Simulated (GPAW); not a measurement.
# A resonance of the S K edge of ZnS (F-43m) against bond length

The cell was scaled uniformly, with the atoms at fixed fractional places, and the S K spectrum of atom 2 (4 Zn at 2.34 Å (tetrahedral, site symmetry -43m) at V × 1) was computed each time (GPAW, LDA, full core hole (charged cell), 8-atom cell with 5.4 Å between holes, 5×5×5 k points, dipole transitions, Gaussian full width 0.9 eV up to 4 eV, rising linearly to 3.5 eV at 25 eV). One of the maxima over 12 eV that can be followed through the series is drawn at random; its energy counts from each run's own zero, the lowest empty level, and is refined by a parabola through three grid points.

| volume | nearest distance R (Å) | maximum (eV) |
| --- | --- | --- |
| V × 0.94 | 2.292 | 16.24 |
| V × 0.97 | 2.316 | ? |
| V × 1 | 2.340 | 15.82 |
| V × 1.03 | 2.363 | 15.65 |
| V × 1.06 | 2.386 | 15.49 |

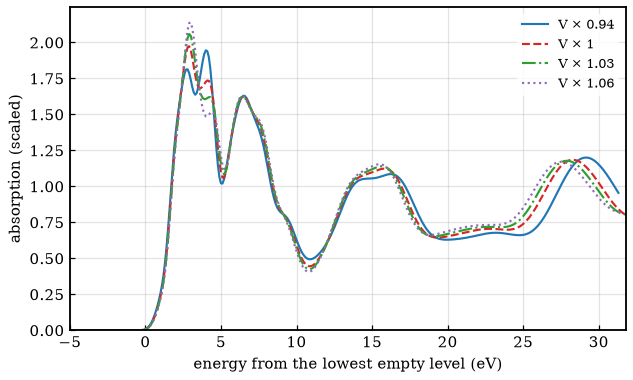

The spectra of the runs whose value is given.

The database entry behind the starting cell differs from later determinations by our own check (about 0.1 % short), so it need not match the best structure at ambient conditions.

Question: A scattering resonance should follow E = a + b/R². Fit this to the given rows and predict the maximum at V × 0.97.

With x = 1/R²: 0.19036, 0.18263, 0.17909 and 0.17565 Å⁻², mean 0.18193; the mean of E is 15.800 eV. Σ(x − x̄)(E − Ē) = 0.006096 and Σ(x − x̄)² = 0.0001191, so b = 51.2 eV Å² and a = 15.800 − 51.2 × 0.18193 = 6.48 eV. The line passes the given rows within 0.02 eV. At R = 2.316 Å, x = 0.18643 and E = 16.03 eV. The run gives 16.01 eV: the interpolation misses by +0.02 eV, against a total move of 0.75 eV over the series. The offset a shouldn't be read as the rule's energy origin: the zero itself moves with volume. Over so small a range of R any smooth trend fits this form. The holes are only 5.4 Å apart, so the shape is probably not converged with cell size; no larger cell was run here. The mesh is coarse (0.23 Å⁻¹ between points), so small maxima may be mesh ripples.

Measured cost of this study's runs, whether or not they are used above (GPAW, LDA, ZnS, cutoff 430 eV), all on 4 MPI ranks of Arm Neoverse V2, shared host:

| run | atoms | k-mesh | spectrum's k-mesh | empty bands | core hole | wall time |
| --- | --- | --- | --- | --- | --- | --- |
| SCF | 2 | 8×8×8 | – | – | – | 3.3 s |
| core-level spectrum | 8 | 3×3×3 | 5×5×5 | 97 | FCH | 25 s |
| core-level spectrum | 8 | 3×3×3 | 5×5×5 | 91 | FCH | 23 s |
| core-level spectrum | 8 | 3×3×3 | 5×5×5 | 94 | FCH | 24 s |
| core-level spectrum | 8 | 3×3×3 | 5×5×5 | 100 | FCH | 25 s |
| core-level spectrum | 8 | 3×3×3 | 5×5×5 | 102 | FCH | 26 s |

[Hosts, paths, dates, database ids (printed as entryN), source tags and the programs' standing remarks are cut or masked in the printed files.]

[Lists of maxima count a maximum above −3 eV only where it reaches 4 % of the highest in the window and stands out from its surroundings by 2 % of it (1.5 % where it reaches 55 %); shoulders and weaker maxima are passed over, and of the rest the first, up to two pre-edge ones and the few strongest are named.]
